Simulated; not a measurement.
**Run report: Zr₃SiO₈, single-point calculation**

Zr₃SiO₈ (12 atoms in the cell), computed with DFT, PBE, plane waves, PAW, no spin polarisation.

The structure was made by a generator, so it may or may not be a known phase.

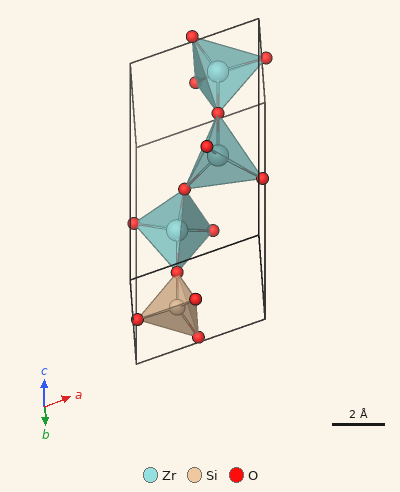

The structure (polyhedral view of the cell of the calculation, seen at an oblique angle; polyhedra are completed across the faces of the cell).

**Input**
```yaml
crystal:
  lattice:
    - [5.9443600403, 0.0, 0.0]
    - [-2.9721800201, 5.1479668041, 0.0]
    - [0.0, 0.0, 10.1472688951]
  atoms:
    - { symbol: Zr, position: [0.6666666667, 0.3333333333, 0.9532391106] }
    - { symbol: Zr, position: [0.6666666667, 0.3333333333, 0.5661823376] }
    - { symbol: Zr, position: [0.3333333333, 0.6666666667, 0.4187949576] }
    - { symbol: Si, position: [0.3333333333, 0.6666666667, 0.0637657314] }
    - { symbol: O, position: [0.0317295989, 0.5157483536, 0.0111963405] }
    - { symbol: O, position: [0.4035422458, 0.4038458064, 0.4928206666] }
    - { symbol: O, position: [0.5961541936, 0.9996964395, 0.4928206666] }
    - { symbol: O, position: [0.4842516464, 0.5159812453, 0.0111963405] }
    - { symbol: O, position: [0.0003035605, 0.5964577542, 0.4928206666] }
    - { symbol: O, position: [0.6666666667, 0.3333333333, 0.7609472689] }
    - { symbol: O, position: [0.3333333333, 0.6666666667, 0.2250195726] }
    - { symbol: O, position: [0.4840187547, 0.9682704011, 0.0111963405] }
basis:
  ecutwfc: "14.7 Ry"
kpoints:
  mp_grid: { grid: [6, 6, 4] }
hamiltonian:
  xc: pbe
scf:
  occupations: { method: methfessel_paxton, width: 0.001 }
output:
  forces: true
  eigenvalues: true
  stress: true
```

Hardware: 4 threads of Intel Xeon @ 2.70GHz, 189 GiB of memory available, shared host.

Launched with:
```bash
dft run input.yaml --threads 4 --pin off --max-ram 8192MiB --backend cpu --events-out ev --progress --plain --runs-dir out
```

**Log**
```
Warning: basis.ecutwfc = 200.00368890801178 eV is below the records' recommended 420 eV, and the density's cutoff is lower with it unless basis.ecutrho_ratio is high enough to keep the records' density cutoff: compare with a run at a higher cutoff
Engine: dft, x86_64-unknown-linux-gnu
Pseudopotentials: kind: paw
Pseudopotential: Zr, paw, valence charge 12, recommended cutoff 420 eV (normal), Zr.paw
Pseudopotential: Si, paw, valence charge 4, recommended cutoff 420 eV (normal), Si.paw
Pseudopotential: O, paw, valence charge 6, recommended cutoff 420 eV (normal), O.paw
Functional definition: PBE
  parameter kappa = 0.804
  parameter beta = 0.06672455060314922
  exchange = pbe_x(kappa = kappa, mu = beta*pi^2/3)
  correlation = pbe_c(beta = beta)
Crystal: 12 atoms, lattice volume = 310.520 Å³
Basis set: ecut = 200.00368890801178 eV, 2003 PW (Γ), exchange–correlation on 60×60×96 points (8 copies of the dense FFT grid, shifted against one another)
Bands: 56, of which v1, the nominal top of the filled ones, is band 44 counted from 1 (43 counted from 0)
Symmetry: 3 space group operations
Space group: P3 (ITA 143), of the structure as read, at distance tolerance 6.8e-5 Å
k-points: 30 of 144 (time reversal used)
Non-local potential: Zr, projectors of the file, l = 0: 3, l = 1: 2, l = 2: 2, l = 3: 2
Non-local potential: Si, projectors of the file, l = 0: 2, l = 1: 2, l = 2: 2
Non-local potential: O, projectors of the file, l = 0: 2, l = 1: 2, l = 2: 1
PAW form: soft (Blöchl's): semilocal exchange-correlation on the pseudo side does not see the compensation charge
PAW one-centre angular grid: Zr, 590 points (default); XC on 64 Gauss nodes
PAW one-centre angular grid: Si, 110 points (default); XC on 64 Gauss nodes
PAW one-centre angular grid: O, 110 points (default); XC on 64 Gauss nodes
Initial density: superposition of atomic densities (neutral atoms: chi_scale 0, normalization atom), corrected by the library's trained network
Initial wavefunctions: pseudopotential atomic-orbital guess
Functional: x = pbe(κ = 0.804, μ = 0.2195149727645171), c = pbe(β = 0.06672455060314922)
SCF iter   1: F=—  HF=-17693.726416 eV  |F-HF|=—  |Δ(HF+E_count)|=         —  Δρ=1.04e-1  dr2=1.60e1  ethr=1.77e-3  ⟨swp⟩=6.2  Hψ=6675  notcnv=0  defer=26
preconditioner: auto → Resta (q_TF=auto, 2.211 Å⁻¹)  ε∞=3.3  [insulator: Δε(μ)=3.202 eV  Ē_g=11.074 eV  σ=0.001 eV  W_gap=1.00  n_scr=54 (ndim 8)  ℏωp=16.9 eV  f_vac=0.400  D(μ)=0.00/eV (n_scr^D=0)  ε∞_Penn≈3.3  vacuum switching on, ρ_ref=8.9e-3 e/Å³]
SCF iter   2: F=—  HF=-17689.466821 eV  |F-HF|=—  |Δ(HF+E_count)|=    4.26e0  S|Δr|=    0.00e0  Δρ=3.35e-2  dr2=2.30e0  ethr=1.77e-3  ⟨swp⟩=3.0  Hψ=4254  notcnv=0  defer=171
SCF iter   3: F=—  HF=-17689.107782 eV  |F-HF|=—  |Δ(HF+E_count)|=   3.59e-1  S|Δr|=    0.00e0  Δρ=1.86e-2  dr2=2.73e-1  ethr=1.77e-3  ⟨swp⟩=2.6  Hψ=2424  notcnv=0  defer=81
automatic band count: iteration 3 solves 53 bands in place of 56: the levels show a gap, and the empty bands left out lie too high to hold charge; the band table lists the bands solved (type scf.n_extra_bands for more)
SCF iter   4: F=—  HF=-17689.102260 eV  |F-HF|=—  |Δ(HF+E_count)|=   5.52e-3  S|Δr|=    0.00e0  Δρ=2.91e-3  dr2=2.29e-2  ethr=3.11e-4  ⟨swp⟩=2.8  Hψ=2686  notcnv=0  defer=95
SCF iter   5: F=—  HF=-17689.098491 eV  |F-HF|=—  |Δ(HF+E_count)|=   3.77e-3  S|Δr|=    0.00e0  Δρ=8.51e-4  dr2=1.77e-3  ethr=2.60e-5  ⟨swp⟩=2.6  Hψ=2791  notcnv=0  defer=104
SCF iter   6: F=—  HF=-17689.098263 eV  |F-HF|=—  |Δ(HF+E_count)|=   2.28e-4  S|Δr|=    0.00e0  Δρ=2.17e-4  dr2=9.53e-5  ethr=2.02e-6  ⟨swp⟩=3.0  Hψ=2539  notcnv=0  defer=44
automatic band count: iteration 6 solves 51 bands in place of 53: the levels show a gap, and the empty bands left out lie too high to hold charge; the band table lists the bands solved (type scf.n_extra_bands for more)
SCF iter   7: F=—  HF=-17689.094725 eV  |F-HF|=—  |Δ(HF+E_count)|=   3.54e-3  S|Δr|=    0.00e0  Δρ=6.47e-5  dr2=1.01e-5  ethr=1.08e-7  ⟨swp⟩=3.6  Hψ=3102  notcnv=0  defer=44
SCF iter   8: F=—  HF=-17689.094726 eV  |F-HF|=—  |Δ(HF+E_count)|=   4.38e-7  S|Δr|=    0.00e0  Δρ=2.46e-5  dr2=1.28e-6  ethr=1.15e-8  ⟨swp⟩=2.1  Hψ=2402  notcnv=0  defer=44
SCF iter   9: F=—  HF=-17689.094726 eV  |F-HF|=—  |Δ(HF+E_count)|=   4.37e-7  S|Δr|=    0.00e0  Δρ=7.14e-6  dr2=2.16e-7  ethr=1.46e-9  ⟨swp⟩=2.1  Hψ=2278  notcnv=0  defer=44
SCF iter  10: F=-17689.094726 eV  HF=-17689.094726 eV  |F-HF|=7.43e-9  |Δ(HF+E_count)|=   1.69e-8  S|Δr|=    0.00e0  Δρ=2.83e-6  dr2=1.75e-8  ethr=1.14e-10  ⟨swp⟩=10.9  Hψ=5626  notcnv=0
SCF 1 converged in 10 iterations: F = -17689.094726 eV  dr2 = 1.75e-8
  greatest PAW one-centre occupation: 1.028 electrons in one spin orbital (limit 2), on the Zr atom at site 2 (counted from 0), in its partial waves of l = 1
```

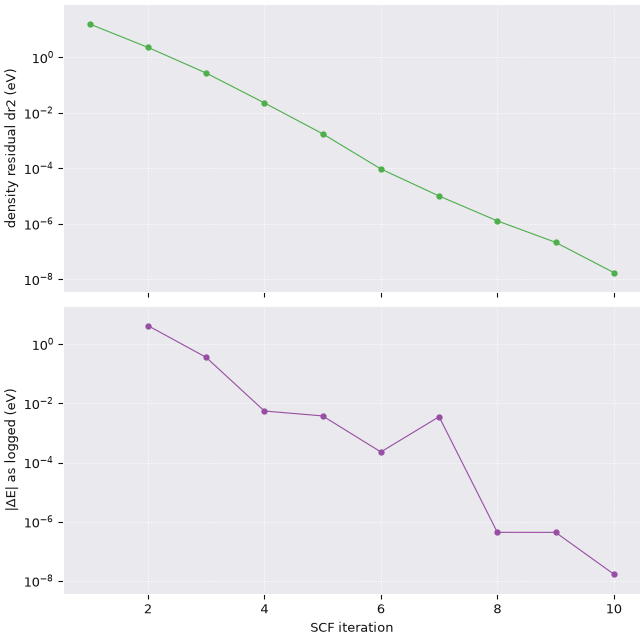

Convergence of the self-consistent field: density residual dr2 and size of the energy change against the SCF iteration. The residual falls at every step.

```
SCF converged after 10 iterations
Stability not checked: this state was not tested for a lower state beside it, because cold or Methfessel-Paxton smearing, or corrected tetrahedra, fill the levels in a way that the test cannot read (fill_not_monotonic; see scf.lower_state_search)
Free energy (F): -17689.094726 eV
Harris-Foulkes:  -17689.094726 eV  (|F-HF|=7.43e-9)
Internal energy: -17689.094726 eV  (E = F + TS)
E sigma→0 (E₀):  -17689.094726 eV
Fermi energy:    2.359350 eV
Step filling:    the computed levels leave a gap of 4.2805 eV = 4280.5 smearing widths at the electron count; against every level under it full and every level over it empty, smearing changes F+E_penalty+E_count by +0.00e0 meV and its σ→0 estimate by +0.00e0 meV
--- Per-component energies (eV) ---
  E_band       = -1098.490571
  E_kinetic    = 2549.943796
  E_local      = -9690.733240  (includes V_loc(G=0)·N_el)
  E_nonlocal   = 521.763027
  E_hartree    = 3706.599901
  E_xc         = -1167.457111
  E_vxc        = -1420.127437  (∫ρ·V_xc dr)
  E_paw        = -10587.934347  (= ΣΔE_a)
  E_vpaw       = -472.689163  (= ΣTr[D̂ρ^β])
  E_aug_tail   = 0.150472  (compensation charges beyond the density's cutoff)
  E_ewald      = -3021.427224
  E_smearing   = -0.000000  (= −TS)
  E_closure    = -0.000000  (closes the sum)
  Σ components = -17689.094726   (vs F -17689.094726, Δ=0.00e0)
--- Forces (eV/Å), atoms counted from 1 ---
  atom   1  Zr     0.00000000     0.00000000     0.26073607
  atom   2  Zr     0.00000000    -0.00000000     0.39448981
  atom   3  Zr    -0.00000000     0.00000000    -0.32671684
  atom   4  Si     0.00000000     0.00000000     0.02568180
  atom   5  O      0.12782407     0.06968729     0.03418541
  atom   6  O     -0.34880393    -0.59455828    -0.00460371
  atom   7  O      0.68930454    -0.00479392    -0.00460371
  atom   8  O     -0.12426300     0.07585525     0.03418541
  atom   9  O     -0.34050061     0.59935220    -0.00460371
  atom  10  O     -0.00000000    -0.00000000    -0.16719571
  atom  11  O     -0.00000000     0.00000000    -0.27804349
  atom  12  O     -0.00356107    -0.14554253     0.03418541
  max |Σ_I F_I| component: 2.30e-3 eV/Å
--- Stress (GPa, compression-positive) ---
        4.583736       0.000000       0.000000
       -0.000000       4.583736       0.000000
        0.000000       0.000000       5.021177
  P = ⅓ Tr σ = 4.7295 GPa (47.295 kbar)
--- Band table (eV; the first three rows and the last of 30) ---
  k-point 0: bands = ["-47.2188", "-47.0433", "-47.0006", "-25.5030", "-25.4809", "-25.4809", "-25.4040", "-25.4040", "-25.3046", "-25.1175", "-25.0486", "-25.0486", "-18.5039", "-17.3220", "-17.1438", "-17.1438", "-16.7719", "-16.2015", "-16.1859", "-16.1859", "-6.1503", "-3.7396", "-3.5970", "-3.5970", "-2.8862", "-2.8862", "-2.8090", "-2.3041", "-2.1747", "-2.1747", "-1.9326", "-1.9326", "-1.5142", "-1.5142", "-1.4673", "-0.9328", "-0.9328", "-0.9007", "-0.4721", "-0.4721", "-0.4426", "0.0178", "0.0178", "0.0976", "4.4996", "4.9451", "4.9451", "5.6507", "5.6507", "6.0173", "6.2150"]
  k-point 1: bands = ["-47.2182", "-47.0425", "-47.0000", "-25.4845", "-25.4798", "-25.4783", "-25.3989", "-25.3985", "-25.3009", "-25.1210", "-25.0412", "-25.0412", "-18.4986", "-17.3285", "-17.1395", "-17.1395", "-16.7561", "-16.2046", "-16.1839", "-16.1779", "-6.1219", "-3.7220", "-3.5773", "-3.5675", "-2.8695", "-2.8584", "-2.7224", "-2.2775", "-2.1632", "-2.0866", "-1.9464", "-1.9190", "-1.6416", "-1.4347", "-1.4288", "-1.0151", "-0.7611", "-0.7045", "-0.4622", "-0.3951", "-0.3899", "-0.0535", "-0.0025", "0.1594", "4.6287", "4.9355", "4.9618", "5.5756", "5.6575", "5.6813", "6.1900"]
  k-point 2: bands = ["-47.2170", "-47.0408", "-46.9992", "-25.4821", "-25.4713", "-25.4713", "-25.3872", "-25.3872", "-25.2976", "-25.0879", "-25.0305", "-25.0305", "-18.4916", "-17.3325", "-17.1309", "-17.1309", "-16.7319", "-16.2032", "-16.1760", "-16.1760", "-6.1111", "-3.6380", "-3.5428", "-3.5428", "-2.7915", "-2.7915", "-2.6006", "-2.2297", "-2.0712", "-2.0712", "-1.8957", "-1.8957", "-1.5536", "-1.5536", "-1.4368", "-0.7356", "-0.7356", "-0.5993", "-0.3936", "-0.2833", "-0.2833", "0.0019", "0.0019", "0.2191", "4.8980", "4.9652", "4.9652", "5.1634", "5.7052", "5.7052", "6.0505"]
  k-point 29: bands = ["-47.2190", "-47.0403", "-47.0035", "-25.5042", "-25.5029", "-25.4097", "-25.4024", "-25.4013", "-25.3331", "-25.1289", "-25.0708", "-25.0246", "-18.2927", "-17.4723", "-17.2278", "-17.1383", "-16.5989", "-16.3993", "-16.1811", "-16.1497", "-6.0302", "-3.9447", "-3.8605", "-3.7945", "-2.7618", "-2.6744", "-2.5375", "-2.5293", "-2.0794", "-1.8900", "-1.7732", "-1.7677", "-1.4083", "-1.3816", "-1.2481", "-1.2215", "-0.9737", "-0.8482", "-0.7657", "-0.7508", "-0.6083", "-0.3857", "-0.1601", "-0.0955", "5.3978", "5.5416", "5.9047", "5.9598", "6.1671", "6.1830", "6.5002"]
```

**Summary**

| quantity | value |
| --- | --- |
| outcome | converged |
| space group (tolerance 0.01 Å) | P3 (143) |
| electrons treated | 88 |
| free energy | −17689.0947 eV |
| Fermi energy | 2.359 eV |
| gap on the k-point mesh | 4.28 eV |
| pressure | 4.73 GPa |
| largest force (length of the vector) | 0.689 eV/Å |
| wall time | 6.8 s (CPU time 24 s) |
| peak memory | 0.5 GiB |

Settings chosen away from the usual ones: scf.occupations.method set to methfessel_paxton (from gaussian); scf.occupations.width set to 0.001 (from 0.02); basis.ecutwfc set to 14.7 Ry (from 420). These settings are looser than, or depart from, a standard set-up, so the numbers are not reference values for this system. Warnings of the run: the cutoff is below the recommended one.
